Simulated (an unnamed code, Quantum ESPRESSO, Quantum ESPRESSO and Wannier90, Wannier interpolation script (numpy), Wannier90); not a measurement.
# Spin Hall response of Cr

Wanted: a Wannier model of Cr with spin–orbit coupling and its spin Hall conductivity.

Calculated with Quantum ESPRESSO and Wannier90; PBE, plane waves, spinors with spin–orbit coupling; Wannier interpolation.

**1. Set-up**

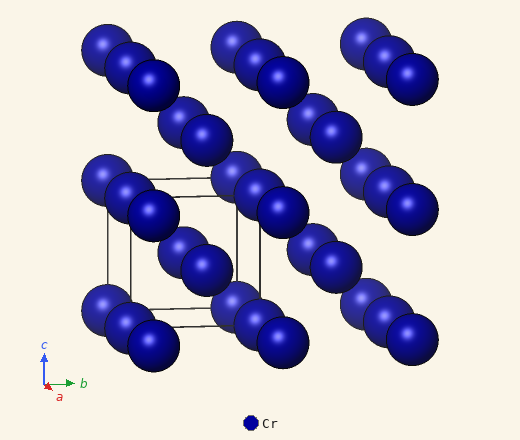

Start, viewed slightly off an axis; chromium blue. 2×2×2 cells are drawn. Some periodic images of atoms are drawn too.

The cell is taken from the Materials Project. 

**2. Self-consistent run**

Anomalous and spin Hall currents need spin–orbit coupling here, so the states are spinors from the start. The run fixes the density and the energy scale for the windows of the Wannier step. With the coupling on, the direction of the moments lowers the symmetry and decides which components may be finite.

Starting order: parallel moments, majority spin along (0.00, 0.00, 1.00).

Input file scf.in:

```
&control
  calculation = 'scf', prefix = 'w', outdir = './tmp', pseudo_dir = './pseudo'
/
&system
  ibrav = 0, nat = 2, ntyp = 1
  ecutwfc = 80
  occupations = 'smearing', smearing = 'fd', degauss = 0.003675
  nbnd = 55
  noncolin = .true., lspinorb = .true.
  starting_magnetization(1) = 0.268, angle1(1) = 0.0000, angle2(1) = 0.0000
/
&electrons
  conv_thr = 1e-09, mixing_beta = 0.4, mixing_mode = 'plain', electron_maxstep = 100
/
CELL_PARAMETERS angstrom
 2.96889936 0.00000000 0.00000000
 0.00000000 2.96889936 0.00000000
 0.00000000 0.00000000 2.96889936
ATOMIC_SPECIES
 Cr 1.0 Cr.upf
ATOMIC_POSITIONS crystal
 Cr 0.00000000 0.00000000 0.00000000
 Cr 0.50000000 0.50000000 0.50000000
K_POINTS automatic
 7 7 7 0 0 0
```

Started as:

```sh
OMP_NUM_THREADS=1 mpirun -n 2 pw.x -nk 2 -in scf.in > scf.out
```

Output:

```text
[excerpt: banner, timings and solver notes left out]
Program PWSCF v.7.5 starts
     bravais-lattice index     =            0
     lattice parameter (alat)  =       5.6104  a.u.
     unit-cell volume          =     176.5969 (a.u.)^3
     number of atoms/cell      =            2
     number of atomic types    =            1
     number of electrons       =        28.00
     number of Kohn-Sham states=           55
     kinetic-energy cutoff     =      80.0000  Ry
     charge density cutoff     =     320.0000  Ry
     scf convergence threshold =      1.0E-09
     mixing beta               =       0.4000
     number of iterations used =            8  plain     mixing
     Exchange-correlation= PBE
                           (   1   4   3   4   0   0   0)
     Noncollinear calculation with spin-orbit
     celldm(1)=   5.610407  celldm(2)=   0.000000  celldm(3)=   0.000000
     celldm(4)=   0.000000  celldm(5)=   0.000000  celldm(6)=   0.000000
     crystal axes: (cart. coord. in units of alat)
               a(1) = (   1.000000   0.000000   0.000000 )
               a(2) = (   0.000000   1.000000   0.000000 )
               a(3) = (   0.000000   0.000000   1.000000 )
     reciprocal axes: (cart. coord. in units 2 pi/alat)
               b(1) = (  1.000000  0.000000  0.000000 )
               b(2) = (  0.000000  1.000000  0.000000 )
               b(3) = (  0.000000  0.000000  1.000000 )
     PseudoPot. # 1 for Cr read from file:
     ./pseudo/Cr.upf
     Pseudo is Norm-conserving + core correction, Zval = 14.0
     Generated using ONCVPSP code by D. R. Hamann
     atomic species   valence    mass     pseudopotential
     Cr               14.00     1.00000     Cr( 1.00)
     16 Sym. Ops., with inversion, found
   Cartesian axes
     site n.     atom                  positions (alat units)
         1        Cr     tau(   1) = (   0.0000000   0.0000000   0.0000000  )
         2        Cr     tau(   2) = (   0.5000000   0.5000000   0.5000000  )
     number of k points=    40  Fermi-Dirac smearing, width (Ry)=  0.0037
                       cart. coord. in units 2pi/alat
        k(    1) = (   0.0000000   0.0000000   0.0000000), wk =   0.0029155
        k(    2) = (   0.0000000   0.0000000   0.1428571), wk =   0.0058309
        k(    3) = (   0.0000000   0.0000000   0.2857143), wk =   0.0058309
        k(    4) = (   0.0000000   0.0000000   0.4285714), wk =   0.0058309
        k(    5) = (   0.0000000   0.1428571   0.1428571), wk =   0.0233236
        k(    6) = (   0.0000000   0.1428571   0.2857143), wk =   0.0233236
        k(    7) = (   0.0000000   0.1428571   0.4285714), wk =   0.0233236
[... cut ...]
    16.4406  16.4406  16.5115  16.5116  17.9166  17.9166  18.0020  18.0020
    18.2523  18.2523  18.5376  18.5376  20.2088  20.2088  20.9130  20.9130
    25.4949  25.4949  26.4231  26.4231  31.1537  31.1538  32.2108  32.2109
    34.2607  34.2607  34.9322  34.9322  40.3579  40.3580  40.7038
          k = 0.2857 0.4286 0.2857 (  2145 PWs)   bands (ev):
   -54.8186 -54.8186 -54.7998 -54.7998 -26.9105 -26.9105 -26.8779 -26.8778
   -25.9715 -25.9714 -25.9177 -25.9177 -25.7109 -25.7109 -25.6850 -25.6850
    13.9753  13.9754  14.2993  14.2993  14.8994  14.8994  14.9298  14.9298
    15.2466  15.2466  15.4581  15.4581  17.9692  17.9692  17.9776  17.9776
    18.2763  18.2763  18.3609  18.3609  20.6778  20.6778  22.3333  22.3333
    26.6482  26.6482  27.6312  27.6312  28.8470  28.8471  29.4641  29.4641
    33.2573  33.2574  35.1205  35.1206  41.2817  41.2818  42.5357
          k = 0.4286 0.4286 0.2857 (  2138 PWs)   bands (ev):
   -54.8094 -54.8093 -54.8027 -54.8026 -26.9054 -26.9054 -26.8944 -26.8944
   -25.9582 -25.9582 -25.9351 -25.9351 -25.7222 -25.7222 -25.7163 -25.7163
    14.1683  14.1684  14.1908  14.1909  14.7983  14.7983  14.8562  14.8562
    15.5681  15.5682  15.6925  15.6926  18.1256  18.1256  18.1457  18.1457
    18.2727  18.2728  18.3144  18.3144  21.8521  21.8521  22.8846  22.8846
    25.5199  25.5200  26.7476  26.7477  28.4248  28.4249  29.9642  29.9643
    30.9783  30.9783  32.5217  32.5217  43.2489  43.2489  43.9560
     the Fermi energy is    17.0443 ev
!    total energy              =    -355.94667263 Ry
     estimated scf accuracy    <          6.4E-11 Ry
     smearing contrib. (-TS)   =      -0.00147232 Ry
     internal energy E=F+TS    =    -355.94520031 Ry
     The total energy is F=E-TS. E is the sum of the following terms:
     one-electron contribution =    -125.53829164 Ry
     hartree contribution      =      76.36431878 Ry
     xc contribution           =     -52.49741219 Ry
     ewald contribution        =    -254.27381526 Ry
     total magnetization       =     0.00    -0.00    -0.00 Bohr mag/cell
     absolute magnetization    =     0.00 Bohr mag/cell
     convergence has been achieved in  20 iterations
     XML data file, charge density, pseudopotentials, collected wavefunctions
     Called by init_run:
     Called by electrons:
     Called by c_bands:
     Called by *egterg:
     Called by h_psi:
                                        0.00s GPU  (    1312 calls)
     General routines
     Parallel routines
=------------------------------------------------------------------------------=
   JOB DONE.
=------------------------------------------------------------------------------=
=------------------------------------------------------------------------------=
   JOB DONE.
=------------------------------------------------------------------------------=
```

The job ended after 1.7 min (2 MPI ranks of Arm Neoverse V1, shared host; 3.4 min of CPU time).

Numbers from this step:

- Fermi energy: 17.04 eV
- magnetization: 0, 0, 0 μB
- absolute magnetization: 0 μB

The spin moment in the sphere vanishes on all atoms.

The moments are lost.

**3. Reference path**

A path that lies mostly off the mesh serves as the test of the interpolation.

Input file bands.in:

```
&control
  calculation = 'bands', prefix = 'w', outdir = './tmp', pseudo_dir = './pseudo', verbosity = 'low'
/
&system
  ibrav = 0, nat = 2, ntyp = 1
  ecutwfc = 80
  occupations = 'smearing', smearing = 'fd', degauss = 0.003675
  nbnd = 55
  noncolin = .true., lspinorb = .true.
  starting_magnetization(1) = 0.268, angle1(1) = 0.0000, angle2(1) = 0.0000
/
&electrons
  conv_thr = 1e-09, mixing_beta = 0.4, mixing_mode = 'plain', electron_maxstep = 100, diago_full_acc = .true.
/
CELL_PARAMETERS angstrom
 2.96889936 0.00000000 0.00000000
 0.00000000 2.96889936 0.00000000
 0.00000000 0.00000000 2.96889936
ATOMIC_SPECIES
 Cr 1.0 Cr.upf
ATOMIC_POSITIONS crystal
 Cr 0.00000000 0.00000000 0.00000000
 Cr 0.50000000 0.50000000 0.50000000
K_POINTS crystal_b
6
 0.00000000 0.00000000 0.00000000 10
 0.00000000 1.00000000 0.00000000 10
 0.50000000 0.50000000 0.00000000 10
 0.00000000 0.00000000 0.00000000 10
 0.50000000 0.50000000 0.50000000 10
 0.00000000 1.00000000 0.00000000 10
```

Started as:

```sh
OMP_NUM_THREADS=1 mpirun -n 2 pw.x -nk 2 -in bands.in > bands.out
```

Output:

```text
[excerpt: banner, timings and solver notes left out]
[banner, memory and clock lines left out]
     bravais-lattice index     =            0
     lattice parameter (alat)  =       5.6104  a.u.
     unit-cell volume          =     176.5969 (a.u.)^3
     number of atoms/cell      =            2
     number of atomic types    =            1
     number of electrons       =        28.00
     number of Kohn-Sham states=           55
     kinetic-energy cutoff     =      80.0000  Ry
     charge density cutoff     =     320.0000  Ry
     Exchange-correlation= PBE
[...]
Error in routine cdiaghg (201):
     S matrix not positive definite
 %%%%%%%%%%%%%%%%%%%%%%%%%%%%%%%%%%%%%%%%%%%%%%%%%%%%%%%%%%%%%%%%%%%%%%%%%%%%%%
     stopping ...
MPI_ABORT was invoked on rank 0 in communicator MPI_COMM_WORLD
  Errorcode: 201
NOTE: invoking MPI_ABORT causes Open MPI to kill all MPI processes.
You may or may not see output from other processes, depending on
exactly when Open MPI kills them.
"abort". This may have caused other processes in the application to be
terminated by signals sent by prterun (as reported here).
"abort". This may have caused other processes in the application to be
terminated by signals sent by prterun (as reported here).
```

The job ended after 4.5 s (2 MPI ranks).

The run ended with an error.

**4. States on the Wannier mesh**

This interface needs every point of a uniform mesh, without symmetry, and many empty states for the outer window.

Input file nscf.in:

```
&control
  calculation = 'nscf', prefix = 'w', outdir = './tmp', pseudo_dir = './pseudo', verbosity = 'low'
/
&system
  ibrav = 0, nat = 2, ntyp = 1
  ecutwfc = 80
  occupations = 'smearing', smearing = 'fd', degauss = 0.003675
  nbnd = 90
  noncolin = .true., lspinorb = .true.
  starting_magnetization(1) = 0.268, angle1(1) = 0.0000, angle2(1) = 0.0000
  nosym = .true., noinv = .true.
/
&electrons
  conv_thr = 1e-09, mixing_beta = 0.4, mixing_mode = 'plain', electron_maxstep = 100, diago_full_acc = .true.
/
CELL_PARAMETERS angstrom
 2.96889936 0.00000000 0.00000000
 0.00000000 2.96889936 0.00000000
 0.00000000 0.00000000 2.96889936
ATOMIC_SPECIES
 Cr 1.0 Cr.upf
ATOMIC_POSITIONS crystal
 Cr 0.00000000 0.00000000 0.00000000
 Cr 0.50000000 0.50000000 0.50000000
K_POINTS crystal
125
 0.0000000000 0.0000000000 0.0000000000 0.00800000
 0.0000000000 0.0000000000 0.2000000000 0.00800000
 0.0000000000 0.0000000000 0.4000000000 0.00800000
 ... (the rest of the uniform mesh)
```

Started as:

```sh
OMP_NUM_THREADS=1 mpirun -n 2 pw.x -nk 2 -in nscf.in > nscf.out
```

Output:

```text
[excerpt: banner, timings and solver notes left out]
[banner, memory and clock lines left out]
     bravais-lattice index     =            0
     lattice parameter (alat)  =       5.6104  a.u.
     unit-cell volume          =     176.5969 (a.u.)^3
     number of atoms/cell      =            2
     number of atomic types    =            1
     number of electrons       =        28.00
     number of Kohn-Sham states=           90
     kinetic-energy cutoff     =      80.0000  Ry
     charge density cutoff     =     320.0000  Ry
[...]
new r_m :   0.3572 (alat units)  2.0042 (a.u.) for type    1
     The potential is recalculated from file :
     ./tmp/w.save/charge-density
     Starting wfcs are   40 randomized atomic wfcs +   50 random wfcs
     Band Structure Calculation
     End of band structure calculation
     Number of k-points >= 100: set verbosity='high' to print the bands.
     the Fermi energy is    17.0916 ev
     (compare with:    17.0443 eV, computed in scf)
     XML data file, pseudopotentials, collected wavefunctions
                                        0.00s GPU  (    2342 calls)
                                        0.00s GPU  (    2342 calls)
```

It took 4.3 min on 2 MPI ranks; 8.7 min of CPU time.

**5. Overlaps, projections and spin matrices**

Overlaps between neighbouring points give spreads and the position operator; the spin matrices serve the spin current.

Input file pw2wan.in:

```
&inputpp
  outdir = './tmp', prefix = 'w', seedname = 'w'
  write_mmn = .true., write_amn = .true., write_spn = .true., spn_formatted = .true.
/
```

Started as:

```sh
OMP_NUM_THREADS=1 mpirun -n 2 pw2wannier90.x -in pw2wan.in > pw2wannier90.out
```

Output:

```text
[excerpt: banner, timings and solver notes left out]
[banner, memory and clock lines left out]
     Reading nscf_save data
     ./tmp/w.save/
     IMPORTANT: XC functional enforced from input :
     Exchange-correlation= PBE
                           (   1   4   3   4   0   0   0)
     Any further DFT definition will be discarded
     Please, verify this is what you really want
     Reading collected, re-writing distributed wavefunctions
      Spin CASE ( non-collinear )
  Wannier mode is: standalone
  -----------------
  *** Reading nnkp
  -----------------
[...]
0.000000    0.000000    0.000000  1  1  1    1.000000
[... cut ...]
  *** Compute  A projections
  Number of local k points =      125
  AMN calculated
  ---------------
  *** Compute  M
  ---------------
  Number of local k points =      125
  MMN calculated
  ------------------
  *** Compute  Spin
  ------------------
  Number of local k points =      125
  SPIN calculated
  *** Orbital terms are not computed
  *** SHC terms are not computed
  ----------------
  *** Write bands
  ----------------
  *** Plot info is not printed
  *** Parity info is not printed
  ------------
  *** Stop pp
  ------------
     Internal routines:
     Internal routines:
```

The job ended after 68 s (2 MPI ranks).

**6. Wannier90**

The subspace is chosen for smoothness across the zone with the frozen states kept; with no localisation steps the functions are the projections of the trial orbitals on that subspace.

Input file w.win:

```
num_wann = 36
num_bands = 74
exclude_bands = 1-16
dis_win_max = 64.58
dis_froz_max = 20.04
dis_num_iter = 100
dis_conv_tol = 1e-7
dis_mix_ratio = 0.8
num_iter = 0
conv_tol = 1e-6
conv_window = 4
num_print_cycles = 50
guiding_centres = true
spinors = true
spn_formatted = true
write_u_matrices = true
begin projections
f=0.000000,0.000000,0.000000:s;p;d
f=0.500000,0.500000,0.500000:s;p;d
end projections
begin unit_cell_cart
ang
 2.96889936 0.00000000 0.00000000
 0.00000000 2.96889936 0.00000000
 0.00000000 0.00000000 2.96889936
end unit_cell_cart
begin atoms_frac
Cr 0.00000000 0.00000000 0.00000000
Cr 0.50000000 0.50000000 0.50000000
end atoms_frac
mp_grid = 5 5 5
begin kpoints
 0.0000000000 0.0000000000 0.0000000000
 0.0000000000 0.0000000000 0.2000000000
 0.0000000000 0.0000000000 0.4000000000
 ... (the rest of the uniform mesh)
end kpoints
```

Started as:

```sh
OMP_NUM_THREADS=1 mpirun -n 2 wannier90.x w > wannier90.out
```

Output:

```text
[excerpt: banners, tables of k-points and intermediate centres left out]
                                    SYSTEM
                                    ------
                              Lattice Vectors (Ang)
                    a_1     2.968899   0.000000   0.000000
                    a_2     0.000000   2.968899   0.000000
                    a_3     0.000000   0.000000   2.968899
                   Unit Cell Volume:      26.16896  (Ang^3)
                        Reciprocal-Space Vectors (Ang^-1)
                    b_1     2.116335   0.000000   0.000000
                    b_2     0.000000   2.116335   0.000000
                    b_3     0.000000   0.000000   2.116335
 *----------------------------------------------------------------------------*
 |   Site       Fractional Coordinate          Cartesian Coordinate (Ang)     |
 +----------------------------------------------------------------------------+
 | cr   1   0.00000   0.00000   0.00000   |    0.00000   0.00000   0.00000    |
 | cr   2   0.50000   0.50000   0.50000   |    1.48445   1.48445   1.48445    |
 *----------------------------------------------------------------------------*
                                ------------
                                K-POINT GRID
                                ------------
             Grid size =  5 x  5 x  5      Total points =  125
 *---------------------------------- MAIN ------------------------------------*
 |  Number of Wannier Functions               :                36             |
 |  Number of Objective Wannier Functions     :                36             |
 |  Number of input Bloch states              :                74             |
[... cut ...]
  WF centre and spread    4  ( -0.000000,  0.000000, -0.000000 )     1.76598233
  WF centre and spread    5  (  0.000000,  0.000000, -0.000000 )     1.76598299
  WF centre and spread    6  (  0.000000,  0.000000, -0.000000 )     1.76598240
  WF centre and spread    7  ( -0.000000, -0.000000, -0.000000 )     1.76598299
  WF centre and spread    8  ( -0.000000,  0.000000,  0.000000 )     1.76598240
  WF centre and spread    9  ( -0.000000, -0.000000, -0.000000 )     0.63994905
  WF centre and spread   10  (  0.000000, -0.000000, -0.000000 )     0.63994816
  WF centre and spread   11  (  0.000000, -0.000000, -0.000000 )     0.61194591
  WF centre and spread   12  ( -0.000000, -0.000000, -0.000000 )     0.61194549
  WF centre and spread   13  ( -0.000000,  0.000000, -0.000000 )     0.61194591
  WF centre and spread   14  (  0.000000,  0.000000,  0.000000 )     0.61194549
  WF centre and spread   15  (  0.000000, -0.000000, -0.000000 )     0.63994905
  WF centre and spread   16  (  0.000000, -0.000000, -0.000000 )     0.63994818
  WF centre and spread   17  ( -0.000000,  0.000000, -0.000000 )     0.61194592
  WF centre and spread   18  ( -0.000000,  0.000000,  0.000000 )     0.61194548
  WF centre and spread   19  (  1.484450,  1.484450,  1.484450 )     1.81809509
  WF centre and spread   20  (  1.484450,  1.484450,  1.484450 )     1.81809439
  WF centre and spread   21  (  1.484450,  1.484450,  1.484450 )     1.76598393
  WF centre and spread   22  (  1.484450,  1.484450,  1.484450 )     1.76598350
  WF centre and spread   23  (  1.484450,  1.484450,  1.484450 )     1.76598411
  WF centre and spread   24  (  1.484450,  1.484450,  1.484450 )     1.76598357
  WF centre and spread   25  (  1.484450,  1.484450,  1.484450 )     1.76598411
  WF centre and spread   26  (  1.484450,  1.484450,  1.484450 )     1.76598357
  WF centre and spread   27  (  1.484450,  1.484450,  1.484450 )     0.63995092
  WF centre and spread   28  (  1.484450,  1.484450,  1.484450 )     0.63995011
  WF centre and spread   29  (  1.484450,  1.484450,  1.484450 )     0.61194705
  WF centre and spread   30  (  1.484450,  1.484450,  1.484450 )     0.61194662
  WF centre and spread   31  (  1.484450,  1.484450,  1.484450 )     0.61194705
  WF centre and spread   32  (  1.484450,  1.484450,  1.484450 )     0.61194662
  WF centre and spread   33  (  1.484450,  1.484450,  1.484450 )     0.63995093
  WF centre and spread   34  (  1.484450,  1.484450,  1.484450 )     0.63995012
  WF centre and spread   35  (  1.484450,  1.484450,  1.484450 )     0.61194705
  WF centre and spread   36  (  1.484450,  1.484450,  1.484450 )     0.61194662
  Sum of centres and spreads ( 26.720094, 26.720094, 26.720094 )    40.92712721
         Spreads (Ang^2)       Omega I      =    23.122144382
        ================       Omega D      =     0.000021120
                               Omega OD     =    17.804961705
    Final Spread (Ang^2)       Omega Total  =    40.927127207
 Writing checkpoint file w.chk... done
 *---------------------------------------------------------------------------*
 |                               PLOTTING                                    |
 *---------------------------------------------------------------------------*
 *===========================================================================*
 *===========================================================================*
 All done: wannier90 exiting
```

Numbers from this step:

- gauge-invariant spread: 23.12 Å²
- diagonal spread: 2.11e-5 Å²
- off-diagonal spread: 17.80 Å²
- total spread: 40.93 Å²

(Continued in part 2 of 2.)

[Logs and program files are shortened in this print: banners, set-up blocks, solver, clock and traceback lines can be left out without a mark of their own.]

[Logs are printed without paths, hosts, clocks, repeated set-up lines and the standing remarks that a program may print on its own settings, such as how far it seeks lower states.]

[Hosts, paths, dates, database ids (printed as entryN), source tags and the programs' standing remarks are cut or masked in the printed files.]

[Where a cell is said to come from a database of computed structures, the database is the Materials Project.]

[Lattice constants of own cells that a recipe calls measured were typed without a cited source.]
